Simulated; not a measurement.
# KNa3H4: short molecular dynamics, part 2 of 2

This session takes KNa3H4 and sets out to follow short trajectories in a supercell.

DFT PBEsol, scalar-relativistic, plane waves, PAW. The steps go on from the part before.

## (6) Traces and frames

Every 4 steps (energy changes from step 0; pressure with its kinetic part):

| time (fs) | T (K) | potential (meV/atom) | conserved (meV/atom) | pressure (GPa) |
| --- | --- | --- | --- | --- |
| 0.0 | 1800 | 0.0 | 0.00 | -0.2 |
| 2.0 | 1749 | 6.2 | 0.01 | -0.2 |
| 4.0 | 1608 | 23.2 | 0.03 | 0.0 |
| 6.0 | 1421 | 46.0 | 0.05 | 0.2 |
| 8.0 | 1244 | 67.5 | 0.08 | 0.4 |
| 10.0 | 1126 | 81.8 | 0.08 | 0.6 |
| 12.0 | 1084 | 86.8 | 0.07 | 0.8 |
| 14.0 | 1100 | 84.9 | 0.06 | 0.9 |
| 16.0 | 1140 | 80.0 | 0.04 | 1.0 |
| 18.0 | 1169 | 76.4 | 0.03 | 1.0 |
| 20.0 | 1159 | 77.7 | 0.02 | 1.1 |
| 22.0 | 1099 | 85.0 | 0.03 | 1.0 |
| 24.0 | 1009 | 95.9 | 0.05 | 1.0 |
| 26.0 | 934 | 105.0 | 0.07 | 0.9 |
| 28.0 | 908 | 108.1 | 0.07 | 0.8 |
| 30.0 | 924 | 106.2 | 0.05 | 0.7 |
| 32.0 | 950 | 103.0 | 0.04 | 0.6 |
| 34.0 | 962 | 101.6 | 0.04 | 0.6 |
| 36.0 | 952 | 102.8 | 0.03 | 0.7 |
| 38.0 | 916 | 107.1 | 0.03 | 0.8 |
| 40.0 | 866 | 113.2 | 0.06 | 0.8 |
| 42.0 | 854 | 114.8 | 0.08 | 0.8 |
| 44.0 | 913 | 107.6 | 0.05 | 0.8 |

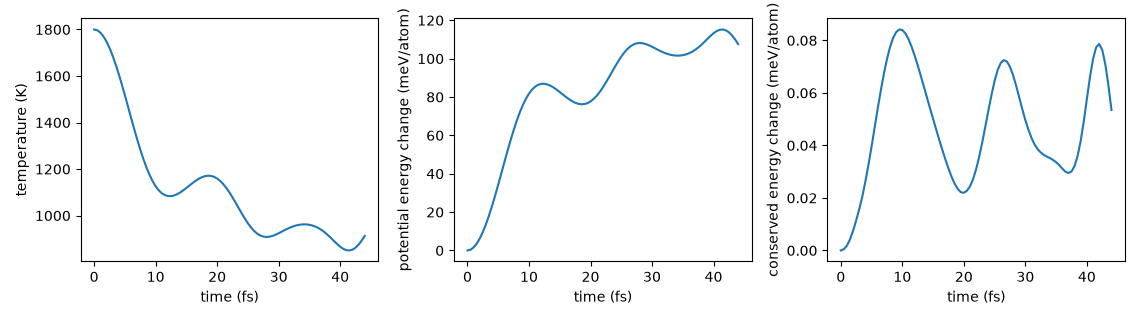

Traces against time.

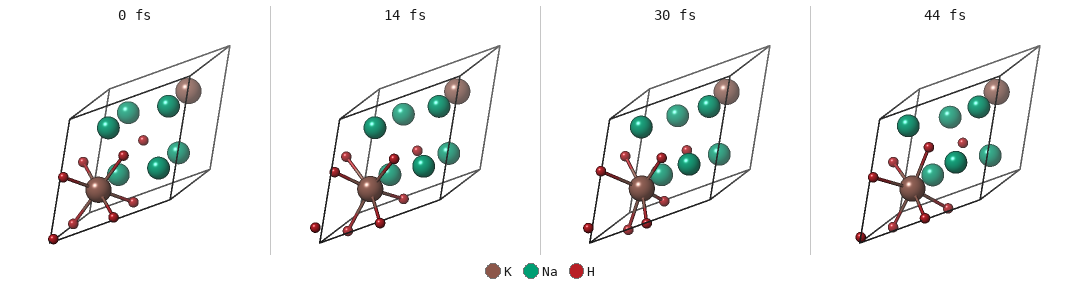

Four frames. Bonds are those of the first frame, kept until they stretch by 40 %. Each atom of the cell is drawn once.

Frames as positions (Å) and forces (eV/Å):

```xyz
16
Lattice="-5.219 5.219 0.000 0.000 5.219 -5.219 -5.219 0.000 -5.219" Properties=species:S:1:pos:R:3:forces:R:3 pbc="T T T" time_fs=29.5 T_K=918
K    -7.772    7.705   -7.763   -0.503    0.390   -0.236
K    -2.728    2.800   -2.657    0.919   -1.060    0.070
Na   -5.145    4.645   -2.797   -0.352    0.623    0.048
Na   -5.375    5.689   -7.555    0.376   -1.042   -0.163
Na   -5.174    7.898   -5.171   -0.070    0.202    0.339
Na   -5.068    2.237   -5.316   -0.479    0.234   -0.349
Na   -2.652    5.444   -5.245    0.206   -0.222   -0.146
Na   -7.811    5.284   -5.242    0.066   -0.297    0.349
H    -4.909    5.518   -4.795   -0.165    0.366   -0.307
H    -0.296   -0.356   -0.516    0.283    0.132    0.029
H    -1.988    2.647   -0.228   -0.573   -0.090    0.502
H    -3.029    2.447   -5.184    0.543   -0.248   -0.140
H    -2.299    4.904   -2.945   -0.174    1.382    0.138
H    -2.785   -0.186   -2.877    0.125    0.314   -0.026
H    -0.182    3.422   -2.196    0.346   -0.385   -0.227
H    -5.056    2.577   -2.574   -0.549   -0.299    0.118
16
Lattice="-5.219 5.219 0.000 0.000 5.219 -5.219 -5.219 0.000 -5.219" Properties=species:S:1:pos:R:3:forces:R:3 pbc="T T T" time_fs=44.0 T_K=913
K    -7.780    7.692   -7.740   -0.876    2.136   -0.200
K    -2.733    2.843   -2.672    0.841   -0.287    0.107
Na   -5.146    4.451   -2.898   -0.523    1.048    0.043
Na   -5.410    5.794   -7.433    0.399   -1.235   -0.129
Na   -5.159    7.945   -5.099   -0.083    0.449    0.651
Na   -5.031    2.075   -5.408   -0.171    0.525   -0.238
Na   -2.649    5.542   -5.277    0.108   -0.224   -0.178
Na   -7.793    5.275   -5.225    0.034   -0.120    0.247
H    -5.327    5.801   -5.107    0.139   -0.303    0.031
H     0.088   -0.012   -0.286    0.080   -0.394   -0.253
H    -2.613    2.691    0.048   -0.091   -0.012   -0.210
H    -2.601    2.630   -5.237   -0.109   -0.033    0.154
H    -2.368    5.706   -2.548   -0.219   -2.047   -0.066
H    -2.670   -0.109   -2.476    0.158    0.372   -0.056
H    -0.037    3.290   -2.564   -0.055   -0.228    0.075
H    -5.359    2.389   -3.121    0.367    0.354    0.020
```

Pair distribution functions g(r) over the second half, up to half the cell's height:

| r (Å) | H-Na | H-K | H-H | K-Na |
| --- | --- | --- | --- | --- |
| 1.75 | 0.0 | 0.0 | 0.0 | 0.0 |
| 1.85 | 0.4 | 0.0 | 0.0 | 0.0 |
| 1.95 | 0.5 | 0.8 | 0.0 | 0.0 |
| 2.05 | 0.9 | 0.7 | 0.0 | 0.0 |
| 2.15 | 2.4 | 0.9 | 0.0 | 0.0 |
| 2.25 | 3.1 | 0.2 | 0.0 | 0.0 |
| 2.35 | 2.6 | 1.1 | 0.0 | 0.0 |
| 2.45 | 3.0 | 1.7 | 0.0 | 0.0 |
| 2.55 | 2.6 | 6.2 | 0.0 | 0.0 |
| 2.65 | 1.9 | 4.9 | 0.1 | 0.0 |
| 2.75 | 2.0 | 2.5 | 0.5 | 0.0 |
| 2.85 | 1.8 | 1.7 | 0.3 | 0.0 |
| 2.95 | 1.1 | 2.4 | 0.6 | 1.1 |

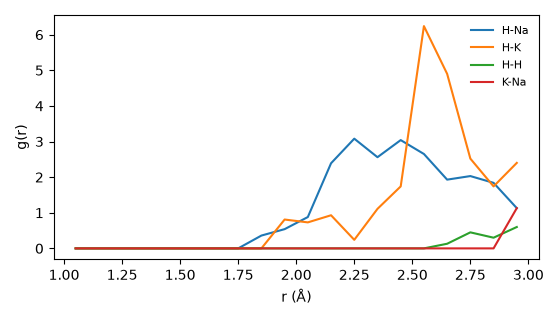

Pair distribution functions, second half of the run.

## (7) The last frame on a finer mesh

input.yaml

```yaml
crystal:
  lattice:
    - [-5.219031997, 5.219031997, 0.0]
    - [0.0, 5.219031997, -5.219031997]
    - [-5.219031997, 0.0, -5.219031997]
  atoms:
    - { symbol: K, position: [0.7407486983, 0.7331770792, 0.7498740469] }
    - { symbol: K, position: [0.2782707093, 0.2665354261, 0.2453740248] }
    - { symbol: Na, position: [0.6417558615, 0.2111199609, 0.3441872825] }
    - { symbol: Na, position: [0.3612417716, 0.7489469247, 0.6753296903] }
    - { symbol: Na, position: [0.7669459958, 0.7553237251, 0.2216061362] }
    - { symbol: Na, position: [0.1626236981, 0.2348841111, 0.8013321062] }
    - { symbol: Na, position: [0.2791495744, 0.7828258949, 0.2283267405] }
    - { symbol: Na, position: [0.7512926925, 0.2593533414, 0.7418491157] }
    - { symbol: H, position: [0.5769373695, 0.5346666735, 0.4438360907] }
    - { symbol: H, position: [0.9630473538, 0.0346330948, 0.0201830018] }
    - { symbol: H, position: [0.5127170966, 0.0028067761, 0.9879639756] }
    - { symbol: H, position: [0.9994736744, 0.504505912, 0.4989359593] }
    - { symbol: H, position: [0.5293323125, 0.5639000434, 0.9243402552] }
    - { symbol: H, position: [0.0081150013, 0.9709371347, 0.5034724579] }
    - { symbol: H, position: [0.0730550342, 0.5573067551, 0.933966725] }
    - { symbol: H, position: [0.4432491394, 0.0144998781, 0.5835385409] }
basis:
  ecutwfc: 420
kpoints:
  mp_grid: { grid: [4, 4, 4] }
hamiltonian:
  xc: pbesol
scf:
  occupations: { method: fermi_dirac, width: 0.1551 }
output:
  forces: true
  stress: true
  eigenvalues: true
  populations: true
  write_density: true
  write_potential: true
  elf: true
  volumetric_format: npy
```

Started as:

```sh
dft run input.yaml --threads 4 --pin off --max-ram 5120MiB --backend cpu --events-out ev --progress --plain --runs-dir out
```

Log (excerpt; [...] marks lines left out):

```text
Warning: RAYON_NUM_THREADS=4 ignored (pool sized by the plan → 4); use --threads N
band count auto-derived: 58 (N_el = 80.0; filled up to band 40; 56 by the electrons, moments and atoms)
[...]
Pseudopotentials: kind: paw
Pseudopotential: K, paw, valence charge 9, recommended cutoff 420 eV (normal), K.paw
Pseudopotential: Na, paw, valence charge 9, recommended cutoff 420 eV (normal), Na.paw
Pseudopotential: H, paw, valence charge 1, recommended cutoff 420 eV (normal), H.paw
Functional definition: PBEsol
[...]
Crystal: 16 atoms, lattice volume = 284.315 Å³
Basis set: ecut = 420 eV, 5601 PW (Γ), exchange–correlation on 100×100×100 points (8 copies of the dense FFT grid, shifted against one another)
Bands: 58, of which v1, the nominal top of the filled ones, is band 40 counted from 1 (39 counted from 0)
Symmetry: 1 space group operations
[...]
  atom   4  Na     0.39902021    -1.23509182    -0.12836341
  atom   5  Na    -0.08244480     0.44827007     0.65097046
  atom   6  Na    -0.17130201     0.52614398    -0.23754484
  atom   7  Na     0.10739367    -0.22406085    -0.17868313
  atom   8  Na     0.03527237    -0.11995426     0.24781138
[...]
--- Stress (GPa, compression-positive) ---
       -0.382424      -0.334601      -0.068172
       -0.334601       1.731964      -0.290244
       -0.068172      -0.290244      -1.018856
  P = ⅓ Tr σ = 0.1102 GPa (1.102 kbar)
--- Band table (eV; the first three rows and the last of 36) ---
[...]
--- Löwdin populations: 16 sites ---
  site symbol       q [e]
     0      K      8.3892
     1      K      8.4036
     2     Na      8.4054
     3     Na      8.4253
     4     Na      8.4349
     5     Na      8.4317
     6     Na      8.4185
     7     Na      8.4134
     8      H      1.5305
     9      H      1.5261
    10      H      1.5510
    11      H      1.5612
    12      H      1.5730
    13      H      1.5325
    14      H      1.5373
    15      H      1.5757
  spilling = 0.003632 (of n_electrons = 80.000000)
```

It took 13 s on 4 threads of an x86-64 CPU, shared host; peak memory 0.89 GiB.

Site by site:

| atom | Löwdin electrons |
| --- | --- |
| K1 | 8.39 |
| K2 | 8.40 |
| Na3 | 8.41 |
| Na4 | 8.43 |
| Na5 | 8.43 |
| Na6 | 8.43 |
| Na7 | 8.42 |
| Na8 | 8.41 |
| H9 | 1.53 |
| H10 | 1.53 |
| H11 | 1.55 |
| H12 | 1.56 |
| H13 | 1.57 |
| H14 | 1.53 |
| H15 | 1.54 |
| H16 | 1.58 |

The Löwdin counts miss 0.29 of the 80 electrons, which the atomic orbitals do not span, so they are no charges.

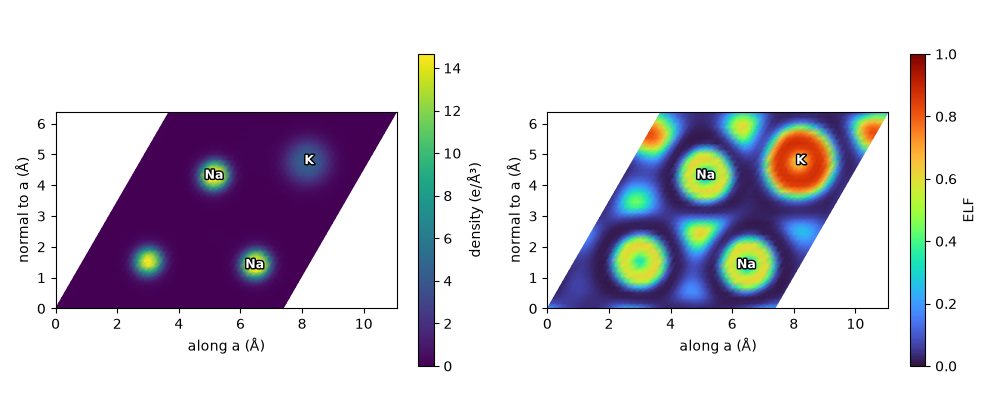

Density (left) and ELF (right) in a lattice plane of the grid's cell (edges 7.38 and 7.38 Å, at 0.749 of the third edge), which holds K and Na. Only atoms in the plane are labelled; the density scale stops at 14.66 e/Å³. Both are smooth fields of the valence electrons: close to the nuclei they are not physical.

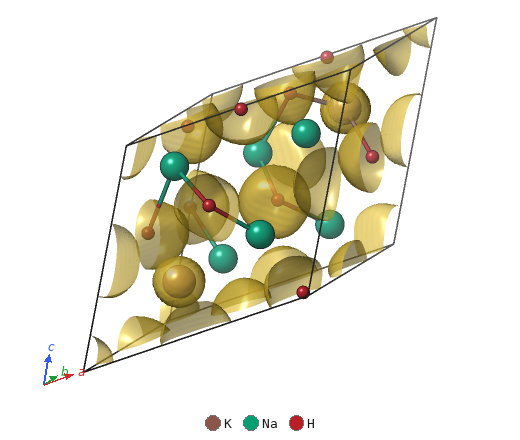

Surface of ELF = 0.85, drawn in one cell.

The highest ELF values outside the cores: 1.00 at H.

Against the trajectory's mesh the free energy moves by -0.0 meV/atom and the forces by up to 0.003 eV/Å.

## (8) What came out

The summary covers parts 1 to 2.

| quantity | value |
| --- | --- |
| mean temperature, second half (1800 K run) | 935 K, spread 56 K |
| mean pressure, second half (1800 K run) | 0.8 GPa |
| mean potential energy above the perfect cell (1800 K run) | 112 meV/atom |
| mean square move, first to last frame (1800 K run) | H 0.17, K 0.05, Na 0.30 Å² |
| largest change of the conserved energy (1800 K run) | 0.08 meV/atom |

In words: Over the second half of the 1800 K run the temperature averages 935 K, with a standard deviation of 56 K; without a thermostat part of the starting kinetic energy has gone into potential energy. The conserved energy moves by 0.08 meV/atom, 0.0 % of the kinetic energy at the starting temperature, which is small. Among the stored frames no atom gets farther than 0.9 Å from its first place (drift of the whole removed), against a shortest distance of 2.61 Å, so within this short run the atoms stay near their sites. The coarse mesh of the trajectory leaves force errors of up to 0.00 eV/Å. Runs this short are not equilibrated, so the means are rough.
